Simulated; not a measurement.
Molecular dynamics, with input and output: TaNH₃SClO

System: TaNH₃SClO.
Method: RKS PBE-d4/def2-SVP.

The geometry comes from this level: PBE0-D4/def2-TZVP. Figures and captions count atoms from 1; the log counts them from 0 in places.

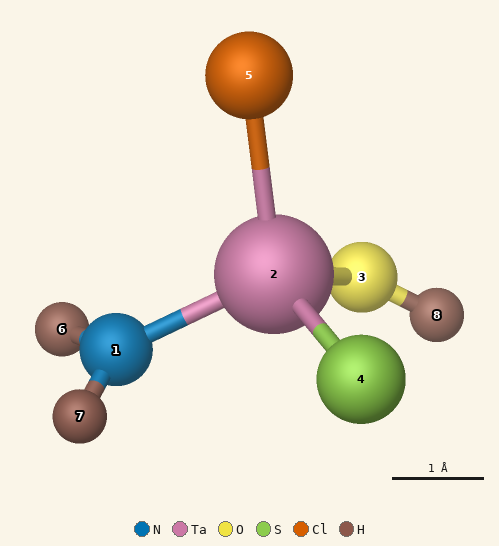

**Figure 1.** The input geometry (ball-and-stick view, seen at a tilt; atoms are numbered from 1 in the order of the input). Sticks mark near contacts. Bond lengths as drawn: Cl–Ta 2.31 Å, H–N 1.01 Å, H–O 0.96 Å, N–Ta 1.96 Å, O–Ta 1.89 Å and S–Ta 2.16 Å.

**The input**
```yaml
crystal:
  periodic: [false, false, false]
  atoms:
    - {symbol: N, position_ang: [-0.817838, 1.233075, -0.062547]}
    - {symbol: Ta, position_ang: [0.444220, -0.225766, 0.256569]}
    - {symbol: O, position_ang: [0.332071, -1.451162, -1.172611]}
    - {symbol: S, position_ang: [-0.141051, -1.122235, 2.129620]}
    - {symbol: Cl, position_ang: [2.597576, 0.599407, 0.361678]}
    - {symbol: H, position_ang: [-0.895008, 1.717765, -0.946855]}
    - {symbol: H, position_ang: [-1.509948, 1.567129, 0.590866]}
    - {symbol: H, position_ang: [0.082279, -2.375312, -1.212520]}
basis:
  gaussian: {orbitals: def2-SVP}
hamiltonian: {xc: {name: PBE}, dispersion: d4}
md: {timestep: 0.5 fs, n_steps: 30, ensemble: nvt_nose_hoover, temperature: 700, initial_velocities: maxwell_boltzmann, seed: 118}
```

Machine: 4 threads of Intel Xeon, 15 GiB of memory available, shared host.

Command:
```bash
dft run in.yaml --threads 4 --pin off --events-out ev --progress --plain --max-ram 10444MiB
```

**Output**
```
Functional definition: PBE
  name "PBE"
  cite "Perdew, Burke & Ernzerhof, Phys. Rev. Lett. 77, 3865 (1996) doi:10.1103/PhysRevLett.77.3865"
  parent pbe
  parameter kappa = 0.804
  parameter beta = 0.06672455060314922
  exchange = pbe_x(kappa = kappa, mu = beta*pi^2/3)
  correlation = pbe_c(beta = beta)
1193 factors; their error is unknown
mean field evaluation 1: about -28465.5108 eV, gradient 8.4e1 eV
mean field evaluation 2: about -28333.7671 eV, gradient 2.4e2 eV
mean field evaluation 4: about -28475.3878 eV, gradient 3.9e1 eV
mean field evaluation 8: about -28479.2197 eV, gradient 1.1e0 eV
mean field evaluation 16: about -28479.1537 eV, gradient 5.0e-4 eV
mean field -28479.15374964 eV, -1046.5895964355 hartree, gradient 1.5e-5 eV, S^2 0.000000; 0 other end points of the search recorded, 0 dependent functions left out
the calculation of the forces begins
reference -28479.15381162 eV, -1046.5895987131 hartree; 32, 32 occupied and 79, 79 virtual orbitals, 1193 factors
md step     0: t =     0.00 fs  T =   700.0 K  F+E_penalty+E_count = -28479.38933559 eV  E_kin = 0.542892 eV  conserved = -28478.84644360 eV  (30 SCF iters)
these checks for a lower state are left out or cut short: starts, cluster_reference, orbital_swaps, neighbouring_geometries, increment
1193 factors; their error is unknown
mean field -28479.14658288 eV, -1046.5893330619 hartree, gradient 1.0e-5 eV, S^2 0.000000; 0 other end points of the search recorded, 0 dependent functions left out
the calculation of the forces begins
reference -28479.14664479 eV, -1046.5893353372 hartree; 32, 32 occupied and 79, 79 virtual orbitals, 1193 factors
md step     1: t =     0.50 fs  T =   692.2 K  F+E_penalty+E_count = -28479.38194227 eV  E_kin = 0.536875 eV  conserved = -28478.84506750 eV  (33 SCF iters, 3 dispersion substeps)
[... from here on the SCF iterations and repeated set-up lines of each step are left out, up to the last step ...]
md step     2: t =     1.00 fs  T =   609.6 K  F+E_penalty+E_count = -28479.31540160 eV  E_kin = 0.472811 eV  conserved = -28478.84259160 eV  (33 SCF iters, 3 dispersion substeps)
md step     3: t =     1.50 fs  T =   495.6 K  F+E_penalty+E_count = -28479.22473559 eV  E_kin = 0.384381 eV  conserved = -28478.84035880 eV  (33 SCF iters, 3 dispersion substeps)
md step     4: t =     2.00 fs  T =   392.8 K  F+E_penalty+E_count = -28479.14357455 eV  E_kin = 0.304625 eV  conserved = -28478.83896143 eV  (33 SCF iters, 3 dispersion substeps)
md step     5: t =     2.50 fs  T =   329.4 K  F+E_penalty+E_count = -28479.09391343 eV  E_kin = 0.255505 eV  conserved = -28478.83843238 eV  (33 SCF iters, 3 dispersion substeps)
md step     6: t =     3.00 fs  T =   317.2 K  F+E_penalty+E_count = -28479.08453614 eV  E_kin = 0.245994 eV  conserved = -28478.83858363 eV  (33 SCF iters, 3 dispersion substeps)
md step     7: t =     3.50 fs  T =   353.4 K  F+E_penalty+E_count = -28479.11326903 eV  E_kin = 0.274059 eV  conserved = -28478.83927647 eV  (33 SCF iters, 3 dispersion substeps)
md step     8: t =     4.00 fs  T =   423.7 K  F+E_penalty+E_count = -28479.16903664 eV  E_kin = 0.328637 eV  conserved = -28478.84050330 eV  (33 SCF iters, 3 dispersion substeps)
md step     9: t =     4.50 fs  T =   503.3 K  F+E_penalty+E_count = -28479.23245360 eV  E_kin = 0.390351 eV  conserved = -28478.84225727 eV  (33 SCF iters, 3 dispersion substeps)
md step    10: t =     5.00 fs  T =   558.2 K  F+E_penalty+E_count = -28479.27689231 eV  E_kin = 0.432882 eV  conserved = -28478.84422850 eV  (33 SCF iters, 3 dispersion substeps)
md step    11: t =     5.50 fs  T =   553.6 K  F+E_penalty+E_count = -28479.27448721 eV  E_kin = 0.429323 eV  conserved = -28478.84545417 eV  (33 SCF iters, 3 dispersion substeps)
md step    12: t =     6.00 fs  T =   473.8 K  F+E_penalty+E_count = -28479.21154030 eV  E_kin = 0.367471 eV  conserved = -28478.84443010 eV  (33 SCF iters, 3 dispersion substeps)
md step    13: t =     6.50 fs  T =   347.6 K  F+E_penalty+E_count = -28479.10974062 eV  E_kin = 0.269563 eV  conserved = -28478.84059981 eV  (33 SCF iters, 3 dispersion substeps)
md step    14: t =     7.00 fs  T =   250.5 K  F+E_penalty+E_count = -28479.03032715 eV  E_kin = 0.194262 eV  conserved = -28478.83653814 eV  (33 SCF iters, 3 dispersion substeps)
md step    15: t =     7.50 fs  T =   255.3 K  F+E_penalty+E_count = -28479.03390005 eV  E_kin = 0.197976 eV  conserved = -28478.83644546 eV  (33 SCF iters, 3 dispersion substeps)
md step    16: t =     8.00 fs  T =   363.2 K  F+E_penalty+E_count = -28479.12165896 eV  E_kin = 0.281671 eV  conserved = -28478.84057776 eV  (33 SCF iters, 3 dispersion substeps)
md step    17: t =     8.50 fs  T =   500.0 K  F+E_penalty+E_count = -28479.23194750 eV  E_kin = 0.387783 eV  conserved = -28478.84485661 eV  (33 SCF iters, 3 dispersion substeps)
md step    18: t =     9.00 fs  T =   582.5 K  F+E_penalty+E_count = -28479.29726985 eV  E_kin = 0.451799 eV  conserved = -28478.84629757 eV  (31 SCF iters, 3 dispersion substeps)
md step    19: t =     9.50 fs  T =   575.1 K  F+E_penalty+E_count = -28479.29013083 eV  E_kin = 0.446049 eV  conserved = -28478.84505604 eV  (33 SCF iters, 3 dispersion substeps)
md step    20: t =    10.00 fs  T =   494.0 K  F+E_penalty+E_count = -28479.22466816 eV  E_kin = 0.383164 eV  conserved = -28478.84261914 eV  (33 SCF iters, 3 dispersion substeps)
md step    21: t =    10.50 fs  T =   382.5 K  F+E_penalty+E_count = -28479.13572681 eV  E_kin = 0.296671 eV  conserved = -28478.84029042 eV  (33 SCF iters, 3 dispersion substeps)
md step    22: t =    11.00 fs  T =   285.0 K  F+E_penalty+E_count = -28479.05846553 eV  E_kin = 0.221007 eV  conserved = -28478.83879063 eV  (34 SCF iters, 3 dispersion substeps)
md step    23: t =    11.50 fs  T =   231.4 K  F+E_penalty+E_count = -28479.01631132 eV  E_kin = 0.179435 eV  conserved = -28478.83829027 eV  (34 SCF iters, 3 dispersion substeps)
md step    24: t =    12.00 fs  T =   232.5 K  F+E_penalty+E_count = -28479.01746637 eV  E_kin = 0.180355 eV  conserved = -28478.83860450 eV  (33 SCF iters, 3 dispersion substeps)
md step    25: t =    12.50 fs  T =   282.7 K  F+E_penalty+E_count = -28479.05712790 eV  E_kin = 0.219230 eV  conserved = -28478.83948528 eV  (33 SCF iters, 3 dispersion substeps)
md step    26: t =    13.00 fs  T =   363.6 K  F+E_penalty+E_count = -28479.12113731 eV  E_kin = 0.282029 eV  conserved = -28478.84082150 eV  (33 SCF iters, 3 dispersion substeps)
md step    27: t =    13.50 fs  T =   448.0 K  F+E_penalty+E_count = -28479.18814207 eV  E_kin = 0.347441 eV  conserved = -28478.84258065 eV  (33 SCF iters, 3 dispersion substeps)
md step    28: t =    14.00 fs  T =   501.2 K  F+E_penalty+E_count = -28479.23113868 eV  E_kin = 0.388732 eV  conserved = -28478.84448740 eV  (33 SCF iters, 3 dispersion substeps)
md step    29: t =    14.50 fs  T =   489.6 K  F+E_penalty+E_count = -28479.22304820 eV  E_kin = 0.379725 eV  conserved = -28478.84561887 eV  (33 SCF iters, 3 dispersion substeps)
these checks for a lower state are left out or cut short: starts, cluster_reference, orbital_swaps, neighbouring_geometries, increment
1193 factors; their error is unknown
mean field -28478.92093967 eV, -1046.5810408268 hartree, gradient 1.6e-5 eV, S^2 0.000000; 0 other end points of the search recorded, 0 dependent functions left out
the calculation of the forces begins
reference -28478.92100099 eV, -1046.5810430805 hartree; 32, 32 occupied and 79, 79 virtual orbitals, 1193 factors
1193 factors; their error is unknown
mean field evaluation 256: about -28472.5263 eV, gradient 5.0e1 eV
mean field -28478.92093967 eV, -1046.5810408268 hartree, gradient 1.7e-5 eV, S^2 0.000000; 1 other end points of the search recorded, 0 dependent functions left out
the calculation of the forces begins
reference -28478.92100099 eV, -1046.5810430805 hartree; 32, 32 occupied and 79, 79 virtual orbitals, 1193 factors
md step    30: t =    15.00 fs  T =   399.1 K  F+E_penalty+E_count = -28479.15154025 eV  E_kin = 0.309539 eV  conserved = -28478.84449650 eV  (31 SCF iters, 3 dispersion substeps)
```

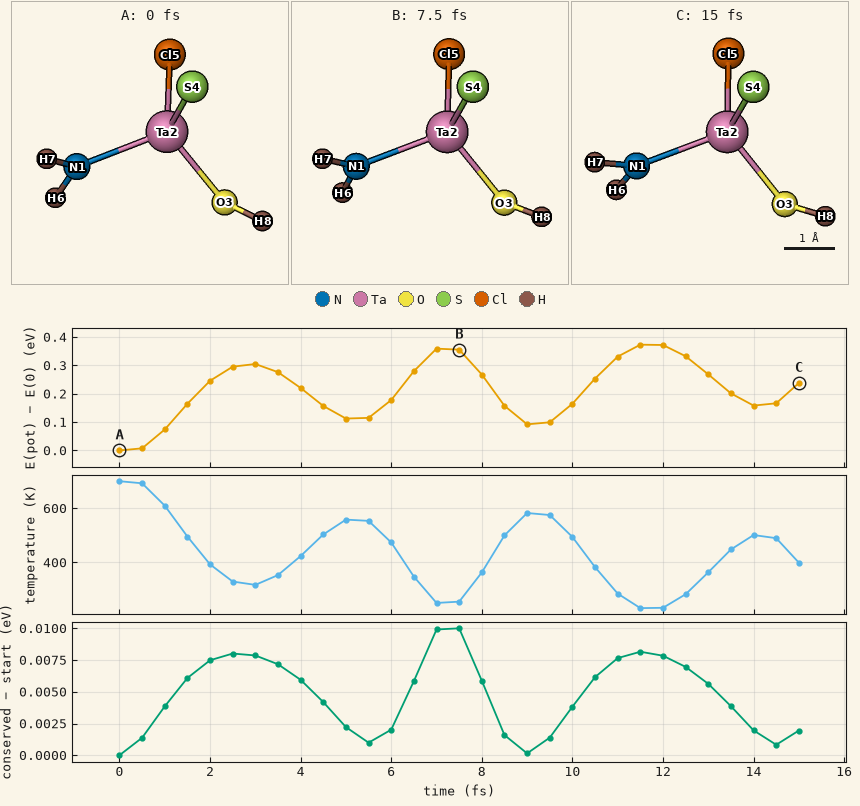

**Figure 2.** Frames of the molecular dynamics (ball-and-stick, seen on its broad side) above the curves, on which the letters mark them. The trajectory kept here has 31 frames over 15 fs. The temperature starts at 700 K, ranges from 231 to 700 K and averages 399 K over the second half. The potential energy ends 0.238 eV above its first value. The conserved quantity stays within 0.01 eV. After an unweighted best fit of the last frame on the first, the root-mean-square displacement is 0.13 Å, and H7 has moved furthest (0.21 Å).

```
Total energy: -28479.15160158 eV, -1046.5895174958 hartree
Atom 0 at    -0.832171     1.231453    -0.030206 Å, force     0.553282     1.456922    -2.115196 eV/Å
Atom 1 at     0.453668    -0.224730     0.244902 Å, force    -0.819076    -0.261918     1.845386 eV/Å
Atom 2 at     0.257405    -1.485747    -1.148606 Å, force     0.394258     2.351132    -0.397779 eV/Å
Atom 3 at    -0.179350    -1.160786     2.169280 Å, force     0.498699     0.553001    -1.111869 eV/Å
Atom 4 at     2.614443     0.636249     0.364013 Å, force     0.072291    -0.022757    -0.021742 eV/Å
Atom 5 at    -0.662431     1.793659    -0.940705 Å, force    -0.091541    -1.127838     1.127776 eV/Å
Atom 6 at    -1.506205     1.840429     0.431517 Å, force    -0.257248    -0.336504     0.711700 eV/Å
Atom 7 at     0.159087    -2.408528    -1.138877 Å, force    -0.350664    -2.612038    -0.038277 eV/Å
Dipole moment:    -0.312953     0.204012    -0.613758 e Å
```

**Trajectory as extended XYZ (Å, eV, eV/Å), 12 of the 31 frames kept, from step=0 to step=30**
```
8
Properties=species:S:1:pos:R:3:forces:R:3 step=0 time_fs=0.0 energy=-28479.38934 temperature=700.0
N    -0.8178    1.2331   -0.0625    0.2493  -0.3011   0.1478
Ta    0.4442   -0.2258    0.2566    0.2265   0.2727  -0.1774
O     0.3321   -1.4512   -1.1726    0.1128   0.3111  -0.3602
S    -0.1411   -1.1222    2.1296   -0.2097  -0.2865   0.6085
Cl    2.5976    0.5994    0.3617    0.3882   0.1563   0.0495
H    -0.8950    1.7178   -0.9469   -0.0628   0.3384  -0.6097
H    -1.5099    1.5671    0.5909   -0.5061   0.2785   0.4348
H     0.0823   -2.3753   -1.2125   -0.1983  -0.7694  -0.0933
8
Properties=species:S:1:pos:R:3:forces:R:3 step=3 time_fs=1.5 energy=-28479.22474 temperature=495.6
N    -0.8204    1.2343   -0.0614   -0.7837  -0.3181   2.2334
Ta    0.4453   -0.2258    0.2547    0.0644   0.3289   0.3914
O     0.3263   -1.4451   -1.1649   -0.7742  -3.3717  -0.8195
S    -0.1452   -1.1263    2.1340   -0.1278  -0.1946   0.4217
Cl    2.5984    0.6028    0.3619    0.3954   0.1570   0.0362
H    -0.8249    1.6854   -0.9467   -0.3062   0.9199  -1.2950
H    -1.5357    1.5966    0.6281    0.8398  -0.2981  -1.0668
H     0.0714   -2.4608   -1.2040    0.6921   2.7767   0.0985
8
Properties=species:S:1:pos:R:3:forces:R:3 step=5 time_fs=2.5 energy=-28479.09391 temperature=329.4
N    -0.8227    1.2349   -0.0589   -1.0091  -0.0482   2.1702
Ta    0.4461   -0.2259    0.2535   -0.0386   0.3639   0.7245
O     0.3219   -1.4433   -1.1603   -0.9129  -4.1675  -0.9849
S    -0.1480   -1.1290    2.1371   -0.0717  -0.1298   0.2866
Cl    2.5990    0.6050    0.3620    0.3937   0.1552   0.0280
H    -0.7815    1.6740   -0.9610   -0.4089   0.7895  -0.7982
H    -1.5446    1.6135    0.6423    1.2196  -0.4576  -1.5533
H     0.0714   -2.4892   -1.1974    0.8279   3.4945   0.1271
8
Properties=species:S:1:pos:R:3:forces:R:3 step=8 time_fs=4.0 energy=-28479.16904 temperature=423.7
N    -0.8274    1.2357   -0.0526   -0.4503   0.3021   0.5416
Ta    0.4472   -0.2259    0.2518   -0.1866   0.4212   1.1154
O     0.3144   -1.4452   -1.1545   -0.7229  -3.6321  -1.0376
S    -0.1522   -1.1333    2.1418    0.0144  -0.0280   0.0616
Cl    2.6002    0.6085    0.3623    0.3759   0.1462   0.0179
H    -0.7243    1.6698   -0.9935   -0.6291   0.2242   0.6534
H    -1.5367    1.6310    0.6359    0.9722  -0.3031  -1.4216
H     0.0857   -2.4701   -1.1853    0.6265   2.8695   0.0692
8
Properties=species:S:1:pos:R:3:forces:R:3 step=11 time_fs=5.5 energy=-28479.27449 temperature=553.6
N    -0.8326    1.2369   -0.0456    1.0027  -0.0765  -1.4788
Ta    0.4482   -0.2258    0.2502   -0.3297   0.4621   1.3847
O     0.3059   -1.4518   -1.1501    0.0306  -0.2263  -0.8692
S    -0.1564   -1.1375    2.1467    0.1035   0.0775  -0.1817
Cl    2.6016    0.6121    0.3625    0.3385   0.1289   0.0103
H    -0.6805    1.6708   -1.0129   -0.8239  -0.1410   1.5659
H    -1.5093    1.6427    0.6004   -0.1827   0.3574  -0.3343
H     0.1127   -2.3937   -1.1720   -0.1390  -0.5820  -0.0969
8
Properties=species:S:1:pos:R:3:forces:R:3 step=14 time_fs=7.0 energy=-28479.03033 temperature=250.5
N    -0.8363    1.2379   -0.0407    2.3764  -0.9589  -2.6215
Ta    0.4493   -0.2257    0.2487   -0.4623   0.4437   1.6149
O     0.2975   -1.4585   -1.1469    0.9315   4.6573  -0.6922
S    -0.1605   -1.1417    2.1513    0.1925   0.1792  -0.4103
Cl    2.6032    0.6158    0.3628    0.2943   0.1074   0.0032
H    -0.6541    1.6694   -1.0004   -0.8227  -0.1026   1.4138
H    -1.4862    1.6625    0.5582   -1.4700   1.1451   0.9281
H     0.1362   -2.3338   -1.1607   -1.0397  -5.4712  -0.2360
8
Properties=species:S:1:pos:R:3:forces:R:3 step=16 time_fs=8.0 energy=-28479.12166 temperature=363.2
N    -0.8369    1.2378   -0.0396    2.2491  -1.1985  -2.0156
Ta    0.4499   -0.2257    0.2479   -0.5364   0.3843   1.7858
O     0.2925   -1.4599   -1.1453    0.6863   3.5722  -0.7470
S    -0.1632   -1.1444    2.1543    0.2462   0.2379  -0.5326
Cl    2.6044    0.6183    0.3629    0.2720   0.0945  -0.0021
H    -0.6464    1.6671   -0.9749   -0.6637   0.1609   0.6907
H    -1.4864    1.6881    0.5392   -1.4700   1.1199   1.0088
H     0.1409   -2.3507   -1.1557   -0.7835  -4.3712  -0.1879
8
Properties=species:S:1:pos:R:3:forces:R:3 step=19 time_fs=9.5 energy=-28479.29013 temperature=575.1
N    -0.8351    1.2363   -0.0401    0.5224  -0.7653   0.5404
Ta    0.4509   -0.2255    0.2468   -0.6160   0.2347   2.0350
O     0.2856   -1.4589   -1.1438   -0.1671  -1.6736  -0.9267
S    -0.1671   -1.1484    2.1585    0.3153   0.3139  -0.6728
Cl    2.6063    0.6221    0.3632    0.2479   0.0770  -0.0106
H    -0.6458    1.6681   -0.9278   -0.2370   0.8162  -0.9853
H    -1.5100    1.7443    0.5265   -0.1619   0.0706   0.0685
H     0.1362   -2.4412   -1.1513    0.0964   0.9265  -0.0486
8
Properties=species:S:1:pos:R:3:forces:R:3 step=22 time_fs=11.0 energy=-28479.05847 temperature=285.0
N    -0.8325    1.2336   -0.0399   -0.9494   0.0820   2.0464
Ta    0.4518   -0.2253    0.2459   -0.6705   0.0659   2.1745
O     0.2786   -1.4598   -1.1435   -0.4615  -4.0230  -0.9763
S    -0.1708   -1.1522    2.1622    0.3747   0.3838  -0.7925
Cl    2.6084    0.6259    0.3634    0.2191   0.0569  -0.0177
H    -0.6505    1.6861   -0.9006    0.0611   1.0769  -1.7978
H    -1.5375    1.8021    0.5158    1.0063  -1.0074  -0.6535
H     0.1325   -2.5173   -1.1482    0.4202   3.3650   0.0168
8
Properties=species:S:1:pos:R:3:forces:R:3 step=25 time_fs=12.5 energy=-28479.05713 temperature=282.7
N    -0.8312    1.2311   -0.0369   -1.1269   1.2391   0.9491
Ta    0.4525   -0.2251    0.2453   -0.7199  -0.0745   2.1500
O     0.2710   -1.4659   -1.1445   -0.3884  -3.9000  -0.8493
S    -0.1743   -1.1557    2.1654    0.4265   0.4494  -0.9126
Cl    2.6106    0.6298    0.3637    0.1765   0.0311  -0.0215
H    -0.6545    1.7254   -0.9087   -0.0013   0.2931  -0.7023
H    -1.5449    1.8393    0.4923    1.2569  -1.4038  -0.6264
H     0.1373   -2.5248   -1.1447    0.3765   3.3655   0.0129
8
Properties=species:S:1:pos:R:3:forces:R:3 step=27 time_fs=13.5 energy=-28479.18814 temperature=448.0
N    -0.8313    1.2304   -0.0339   -0.6898   1.7425  -0.3729
Ta    0.4530   -0.2249    0.2451   -0.7555  -0.1523   2.0532
O     0.2656   -1.4730   -1.1459   -0.1841  -2.5283  -0.6812
S    -0.1764   -1.1578    2.1672    0.4573   0.4917  -0.9948
Cl    2.6121    0.6324    0.3638    0.1390   0.0106  -0.0221
H    -0.6571    1.7563   -0.9243   -0.0824  -0.4229   0.2889
H    -1.5351    1.8479    0.4690    0.9225  -1.2355  -0.2567
H     0.1451   -2.4895   -1.1422    0.1930   2.0943  -0.0144
8
Properties=species:S:1:pos:R:3:forces:R:3 step=30 time_fs=15.0 energy=-28479.15154 temperature=399.1
N    -0.8322    1.2315   -0.0302    0.5533   1.4569  -2.1152
Ta    0.4537   -0.2247    0.2449   -0.8191  -0.2619   1.8454
O     0.2574   -1.4857   -1.1486    0.3943   2.3511  -0.3978
S    -0.1794   -1.1608    2.1693    0.4987   0.5530  -1.1119
Cl    2.6144    0.6362    0.3640    0.0723  -0.0228  -0.0217
H    -0.6624    1.7937   -0.9407   -0.0915  -1.1278   1.1278
H    -1.5062    1.8404    0.4315   -0.2572  -0.3365   0.7117
H     0.1591   -2.4085   -1.1389   -0.3507  -2.6120  -0.0383
```

**Summary**

- outcome: finished
- mean temperature over the second half: 399 K
- trajectory: 30 steps, 15 fs
- ensemble: nvt_nose_hoover
- temperature in the input: 700 K
- time step: 0.5 fs
- potential energy (last step): −28479.1516 eV
- mean-field energy (last step): −28478.9210 eV
- dispersion energy (last step): −0.2306 eV
- SCF solution under orbital rotations (last step): stable
- largest force (length of the vector) (last step): 2.636 eV/Å
- dipole moment (last step): 3.45 D
- wall time: 21 s (CPU time 76 s)
- peak memory: 0.44 GiB

**Remarks**

So short a trajectory is not equilibrated. The temperature stays far from the 700 K of the thermostat over the second half: the run isn't equilibrated.
